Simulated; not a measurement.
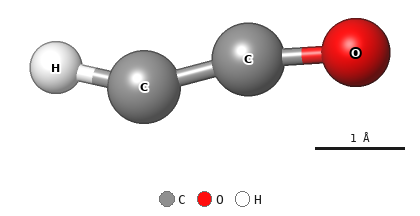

**Figure 1.** The input geometry (ball-and-stick view, seen at a tilt). Bond lengths as drawn: C–C 1.22 Å, C–H 1.06 Å and C–O 1.24 Å.

Run report: C2HO (charge −1), molecular dynamics (part 1 of 2)

- system: C2HO, charge −1, SMILES C#C[O-]
- method: RKS PBE0-D4/def2-SVPD

Figures and captions count atoms from 1; the log counts them from 0 in places.

## What the program printed
```
Functional definition: PBE0
  name "PBE0"
  cite "Adamo & Barone, J. Chem. Phys. 110, 6158 (1999) doi:10.1063/1.478522"
  cite "Perdew, Burke & Ernzerhof, Phys. Rev. Lett. 77, 3865 (1996) doi:10.1103/PhysRevLett.77.3865"
  parent pbe
  parameter a = 0.25
  parameter kappa = 0.804
  parameter beta = 0.06672455060314922
  exchange = (1 - a)*pbe_x(kappa = kappa, mu = beta*pi^2/3) + a*exact_x
  correlation = pbe_c(beta = beta)
587 factors; their error is unknown
mean field evaluation 1: about -4125.6307 eV, gradient 3.5e1 eV
mean field evaluation 2: about -4116.3492 eV, gradient 6.9e1 eV
mean field evaluation 4: about -4128.4914 eV, gradient 3.2e0 eV
mean field evaluation 8: about -4128.5127 eV, gradient 1.3e-1 eV
mean field -4128.51274360 eV, -151.7200449208 hartree, gradient 1.7e-5 eV, S^2 0.000000; 0 other end points of the search recorded, 0 dependent functions left out
the calculation of the forces begins
reference -4128.51277025 eV, -151.7200459003 hartree; 11, 11 occupied and 60, 60 virtual orbitals, 587 factors
md step     0: t =     0.00 fs  T =   500.0 K  F+E_penalty+E_count = -4128.55789785 eV  E_kin = 0.129260 eV  conserved = -4128.42863785 eV  (25 SCF iters)
these checks for a lower state are left out or cut short: starts, cluster_reference, orbital_swaps, neighbouring_geometries, increment
587 factors; their error is unknown
mean field evaluation 16: about -4128.5132 eV, gradient 2.4e0 eV
mean field -4128.52388147 eV, -151.7204542299 hartree, gradient 1.3e-5 eV, S^2 0.000000; 0 other end points of the search recorded, 0 dependent functions left out
the calculation of the forces begins
reference -4128.52390818 eV, -151.7204552114 hartree; 11, 11 occupied and 60, 60 virtual orbitals, 587 factors
md step     1: t =     0.75 fs  T =   543.9 K  F+E_penalty+E_count = -4128.56902217 eV  E_kin = 0.140600 eV  conserved = -4128.42842227 eV  (32 SCF iters, 3 dispersion substeps)
[... from here on the SCF iterations and repeated set-up lines of each step are left out, up to the last step ...]
md step     2: t =     1.50 fs  T =   550.0 K  F+E_penalty+E_count = -4128.56989970 eV  E_kin = 0.142198 eV  conserved = -4128.42770207 eV  (32 SCF iters, 3 dispersion substeps)
md step     3: t =     2.25 fs  T =   555.6 K  F+E_penalty+E_count = -4128.57088625 eV  E_kin = 0.143626 eV  conserved = -4128.42726051 eV  (32 SCF iters, 3 dispersion substeps)
md step     4: t =     3.00 fs  T =   585.5 K  F+E_penalty+E_count = -4128.57871494 eV  E_kin = 0.151354 eV  conserved = -4128.42736125 eV  (32 SCF iters, 3 dispersion substeps)
md step     5: t =     3.75 fs  T =   633.7 K  F+E_penalty+E_count = -4128.59170885 eV  E_kin = 0.163818 eV  conserved = -4128.42789070 eV  (32 SCF iters, 3 dispersion substeps)
md step     6: t =     4.50 fs  T =   668.1 K  F+E_penalty+E_count = -4128.60125578 eV  E_kin = 0.172711 eV  conserved = -4128.42854435 eV  (32 SCF iters, 3 dispersion substeps)
md step     7: t =     5.25 fs  T =   649.9 K  F+E_penalty+E_count = -4128.59686638 eV  E_kin = 0.168005 eV  conserved = -4128.42886143 eV  (32 SCF iters, 3 dispersion substeps)
md step     8: t =     6.00 fs  T =   562.2 K  F+E_penalty+E_count = -4128.57369748 eV  E_kin = 0.145336 eV  conserved = -4128.42836105 eV  (32 SCF iters, 3 dispersion substeps)
md step     9: t =     6.75 fs  T =   435.5 K  F+E_penalty+E_count = -4128.53964834 eV  E_kin = 0.112581 eV  conserved = -4128.42706722 eV  (32 SCF iters, 3 dispersion substeps)
md step    10: t =     7.50 fs  T =   341.2 K  F+E_penalty+E_count = -4128.51415946 eV  E_kin = 0.088211 eV  conserved = -4128.42594879 eV  (32 SCF iters, 3 dispersion substeps)
md step    11: t =     8.25 fs  T =   338.5 K  F+E_penalty+E_count = -4128.51362580 eV  E_kin = 0.087518 eV  conserved = -4128.42610760 eV  (32 SCF iters, 3 dispersion substeps)
md step    12: t =     9.00 fs  T =   419.5 K  F+E_penalty+E_count = -4128.53579334 eV  E_kin = 0.108457 eV  conserved = -4128.42733591 eV  (32 SCF iters, 3 dispersion substeps)
md step    13: t =     9.75 fs  T =   519.0 K  F+E_penalty+E_count = -4128.56259401 eV  E_kin = 0.134182 eV  conserved = -4128.42841173 eV  (32 SCF iters, 3 dispersion substeps)
md step    14: t =    10.50 fs  T =   576.1 K  F+E_penalty+E_count = -4128.57754478 eV  E_kin = 0.148932 eV  conserved = -4128.42861322 eV  (32 SCF iters, 3 dispersion substeps)
md step    15: t =    11.25 fs  T =   575.8 K  F+E_penalty+E_count = -4128.57698055 eV  E_kin = 0.148845 eV  conserved = -4128.42813560 eV  (26 SCF iters, 3 dispersion substeps)
md step    16: t =    12.00 fs  T =   543.3 K  F+E_penalty+E_count = -4128.56795773 eV  E_kin = 0.140458 eV  conserved = -4128.42749949 eV  (32 SCF iters, 3 dispersion substeps)
md step    17: t =    12.75 fs  T =   515.8 K  F+E_penalty+E_count = -4128.56043784 eV  E_kin = 0.133335 eV  conserved = -4128.42710287 eV  (32 SCF iters, 3 dispersion substeps)
md step    18: t =    13.50 fs  T =   516.9 K  F+E_penalty+E_count = -4128.56076410 eV  E_kin = 0.133618 eV  conserved = -4128.42714619 eV  (31 SCF iters, 3 dispersion substeps)
md step    19: t =    14.25 fs  T =   544.1 K  F+E_penalty+E_count = -4128.56829197 eV  E_kin = 0.140656 eV  conserved = -4128.42763622 eV  (31 SCF iters, 3 dispersion substeps)
md step    20: t =    15.00 fs  T =   569.4 K  F+E_penalty+E_count = -4128.57548877 eV  E_kin = 0.147193 eV  conserved = -4128.42829594 eV  (32 SCF iters, 3 dispersion substeps)
md step    21: t =    15.75 fs  T =   557.7 K  F+E_penalty+E_count = -4128.57269455 eV  E_kin = 0.144172 eV  conserved = -4128.42852279 eV  (32 SCF iters, 3 dispersion substeps)
md step    22: t =    16.50 fs  T =   501.2 K  F+E_penalty+E_count = -4128.55738019 eV  E_kin = 0.129566 eV  conserved = -4128.42781411 eV  (32 SCF iters, 3 dispersion substeps)
md step    23: t =    17.25 fs  T =   441.5 K  F+E_penalty+E_count = -4128.54080071 eV  E_kin = 0.114141 eV  conserved = -4128.42665941 eV  (32 SCF iters, 3 dispersion substeps)
md step    24: t =    18.00 fs  T =   438.7 K  F+E_penalty+E_count = -4128.53987814 eV  E_kin = 0.113405 eV  conserved = -4128.42647312 eV  (32 SCF iters, 3 dispersion substeps)
md step    25: t =    18.75 fs  T =   500.4 K  F+E_penalty+E_count = -4128.55709192 eV  E_kin = 0.129369 eV  conserved = -4128.42772326 eV  (32 SCF iters, 3 dispersion substeps)
md step    26: t =    19.50 fs  T =   561.0 K  F+E_penalty+E_count = -4128.57414683 eV  E_kin = 0.145040 eV  conserved = -4128.42910646 eV  (32 SCF iters, 3 dispersion substeps)
md step    27: t =    20.25 fs  T =   544.9 K  F+E_penalty+E_count = -4128.57019804 eV  E_kin = 0.140861 eV  conserved = -4128.42933707 eV  (32 SCF iters, 3 dispersion substeps)
md step    28: t =    21.00 fs  T =   435.1 K  F+E_penalty+E_count = -4128.54091749 eV  E_kin = 0.112494 eV  conserved = -4128.42842389 eV  (33 SCF iters, 3 dispersion substeps)
md step    29: t =    21.75 fs  T =   280.1 K  F+E_penalty+E_count = -4128.49953665 eV  E_kin = 0.072411 eV  conserved = -4128.42712564 eV  (33 SCF iters, 3 dispersion substeps)
md step    30: t =    22.50 fs  T =   153.6 K  F+E_penalty+E_count = -4128.46586610 eV  E_kin = 0.039710 eV  conserved = -4128.42615579 eV  (33 SCF iters, 3 dispersion substeps)
md step    31: t =    23.25 fs  T =   112.5 K  F+E_penalty+E_count = -4128.45500667 eV  E_kin = 0.029088 eV  conserved = -4128.42591888 eV  (34 SCF iters, 3 dispersion substeps)
md step    32: t =    24.00 fs  T =   170.8 K  F+E_penalty+E_count = -4128.47065692 eV  E_kin = 0.044150 eV  conserved = -4128.42650644 eV  (27 SCF iters, 3 dispersion substeps)
md step    33: t =    24.75 fs  T =   293.9 K  F+E_penalty+E_count = -4128.50364883 eV  E_kin = 0.075970 eV  conserved = -4128.42767918 eV  (33 SCF iters, 3 dispersion substeps)
md step    34: t =    25.50 fs  T =   414.6 K  F+E_penalty+E_count = -4128.53601262 eV  E_kin = 0.107182 eV  conserved = -4128.42883108 eV  (33 SCF iters, 3 dispersion substeps)
md step    35: t =    26.25 fs  T =   470.1 K  F+E_penalty+E_count = -4128.55068603 eV  E_kin = 0.121528 eV  conserved = -4128.42915812 eV  (33 SCF iters, 3 dispersion substeps)
md step    36: t =    27.00 fs  T =   445.6 K  F+E_penalty+E_count = -4128.54350288 eV  E_kin = 0.115188 eV  conserved = -4128.42831445 eV  (33 SCF iters, 3 dispersion substeps)
md step    37: t =    27.75 fs  T =   387.8 K  F+E_penalty+E_count = -4128.52739130 eV  E_kin = 0.100264 eV  conserved = -4128.42712698 eV  (32 SCF iters, 3 dispersion substeps)
md step    38: t =    28.50 fs  T =   358.9 K  F+E_penalty+E_count = -4128.51969559 eV  E_kin = 0.092771 eV  conserved = -4128.42692485 eV  (32 SCF iters, 3 dispersion substeps)
md step    39: t =    29.25 fs  T =   369.9 K  F+E_penalty+E_count = -4128.52338384 eV  E_kin = 0.095624 eV  conserved = -4128.42775955 eV  (33 SCF iters, 3 dispersion substeps)
md step    40: t =    30.00 fs  T =   378.4 K  F+E_penalty+E_count = -4128.52624206 eV  E_kin = 0.097819 eV  conserved = -4128.42842313 eV  (33 SCF iters, 3 dispersion substeps)
md step    41: t =    30.75 fs  T =   346.8 K  F+E_penalty+E_count = -4128.51784292 eV  E_kin = 0.089651 eV  conserved = -4128.42819217 eV  (33 SCF iters, 3 dispersion substeps)
md step    42: t =    31.50 fs  T =   283.6 K  F+E_penalty+E_count = -4128.50071164 eV  E_kin = 0.073308 eV  conserved = -4128.42740342 eV  (33 SCF iters, 3 dispersion substeps)
md step    43: t =    32.25 fs  T =   230.3 K  F+E_penalty+E_count = -4128.48624826 eV  E_kin = 0.059529 eV  conserved = -4128.42671955 eV  (33 SCF iters, 3 dispersion substeps)
md step    44: t =    33.00 fs  T =   225.5 K  F+E_penalty+E_count = -4128.48483802 eV  E_kin = 0.058296 eV  conserved = -4128.42654201 eV  (33 SCF iters, 3 dispersion substeps)
md step    45: t =    33.75 fs  T =   279.7 K  F+E_penalty+E_count = -4128.49924810 eV  E_kin = 0.072311 eV  conserved = -4128.42693708 eV  (33 SCF iters, 3 dispersion substeps)
md step    46: t =    34.50 fs  T =   369.5 K  F+E_penalty+E_count = -4128.52326333 eV  E_kin = 0.095532 eV  conserved = -4128.42773150 eV  (32 SCF iters, 3 dispersion substeps)
md step    47: t =    35.25 fs  T =   448.4 K  F+E_penalty+E_count = -4128.54447756 eV  E_kin = 0.115930 eV  conserved = -4128.42854746 eV  (33 SCF iters, 3 dispersion substeps)
md step    48: t =    36.00 fs  T =   470.8 K  F+E_penalty+E_count = -4128.55053360 eV  E_kin = 0.121699 eV  conserved = -4128.42883502 eV  (33 SCF iters, 3 dispersion substeps)
md step    49: t =    36.75 fs  T =   423.6 K  F+E_penalty+E_count = -4128.53768968 eV  E_kin = 0.109518 eV  conserved = -4128.42817182 eV  (27 SCF iters, 3 dispersion substeps)
md step    50: t =    37.50 fs  T =   347.1 K  F+E_penalty+E_count = -4128.51660677 eV  E_kin = 0.089728 eV  conserved = -4128.42687904 eV  (33 SCF iters, 3 dispersion substeps)
md step    51: t =    38.25 fs  T =   311.9 K  F+E_penalty+E_count = -4128.50674954 eV  E_kin = 0.080642 eV  conserved = -4128.42610721 eV  (33 SCF iters, 3 dispersion substeps)
md step    52: t =    39.00 fs  T =   359.6 K  F+E_penalty+E_count = -4128.51955793 eV  E_kin = 0.092953 eV  conserved = -4128.42660491 eV  (33 SCF iters, 3 dispersion substeps)
md step    53: t =    39.75 fs  T =   464.9 K  F+E_penalty+E_count = -4128.54791516 eV  E_kin = 0.120176 eV  conserved = -4128.42773956 eV  (32 SCF iters, 3 dispersion substeps)
md step    54: t =    40.50 fs  T =   566.8 K  F+E_penalty+E_count = -4128.57496156 eV  E_kin = 0.146528 eV  conserved = -4128.42843388 eV  (33 SCF iters, 3 dispersion substeps)
md step    55: t =    41.25 fs  T =   624.4 K  F+E_penalty+E_count = -4128.58979594 eV  E_kin = 0.161422 eV  conserved = -4128.42837442 eV  (33 SCF iters, 3 dispersion substeps)
md step    56: t =    42.00 fs  T =   638.2 K  F+E_penalty+E_count = -4128.59291860 eV  E_kin = 0.164998 eV  conserved = -4128.42792099 eV  (33 SCF iters, 3 dispersion substeps)
md step    57: t =    42.75 fs  T =   633.9 K  F+E_penalty+E_count = -4128.59137205 eV  E_kin = 0.163864 eV  conserved = -4128.42750841 eV  (32 SCF iters, 3 dispersion substeps)
md step    58: t =    43.50 fs  T =   636.4 K  F+E_penalty+E_count = -4128.59190961 eV  E_kin = 0.164517 eV  conserved = -4128.42739253 eV  (31 SCF iters, 3 dispersion substeps)
md step    59: t =    44.25 fs  T =   653.4 K  F+E_penalty+E_count = -4128.59659112 eV  E_kin = 0.168920 eV  conserved = -4128.42767117 eV  (31 SCF iters, 3 dispersion substeps)
these checks for a lower state are left out or cut short: starts, cluster_reference, orbital_swaps, neighbouring_geometries, increment
587 factors; their error is unknown
mean field evaluation 480: about -4128.5455 eV, gradient 2.2e0 eV
mean field -4128.55583496 eV, -151.7216284992 hartree, gradient 1.5e-5 eV, S^2 0.000000; 0 other end points of the search recorded, 0 dependent functions left out
the calculation of the forces begins
reference -4128.55586186 eV, -151.7216294879 hartree; 11, 11 occupied and 60, 60 virtual orbitals, 587 factors
587 factors; their error is unknown
mean field -4128.55583496 eV, -151.7216284992 hartree, gradient 1.9e-5 eV, S^2 0.000000; 1 other end points of the search recorded, 0 dependent functions left out
the calculation of the forces begins
reference -4128.55586186 eV, -151.7216294879 hartree; 11, 11 occupied and 60, 60 virtual orbitals, 587 factors
md step    60: t =    45.00 fs  T =   668.7 K  F+E_penalty+E_count = -4128.60114269 eV  E_kin = 0.172878 eV  conserved = -4128.42826457 eV  (26 SCF iters, 3 dispersion substeps)
```

Cost: the run behind this (4 atoms in its input) needed 2.2 min of wall time on 2 threads of AMD EPYC. The command was `dft run in.yaml --threads 2 --pin off --events-out ev --progress --plain --max-ram 3481MiB`. The host was shared, so the time is rough. The program was a development build.
